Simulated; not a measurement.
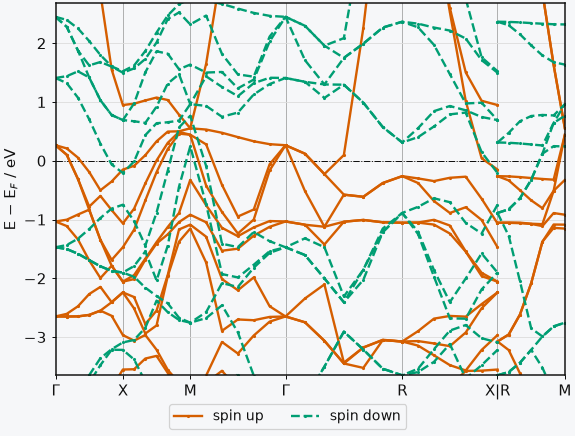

Band structure. Energies are counted from the Fermi level. The path has few k points, so lines between them are rough.

The material is MnRh, space group Pm-3m, 2 atoms in the cell, MnRh type.

DFT LDA, scalar-relativistic, plane waves, PAW, spin-polarised, 10×10×10 k mesh, 420 eV cutoff, Gaussian smearing of 0.05 eV.

Question: Metal, semiconductor or insulator?

Answer: A metal: bands cross the Fermi level along this path.

Question: Which levels at X lie nearest to the Fermi level?

Answer: At X the nearest levels lie 0.15 eV below and 0.69 eV above the Fermi level.

The cell is at −17 GPa in this functional.

Time and hardware: the LDA single point behind this needed 18 s of wall time on 4 threads of Intel Xeon Platinum 8488C (Sapphire Rapids). Shared host; development build.
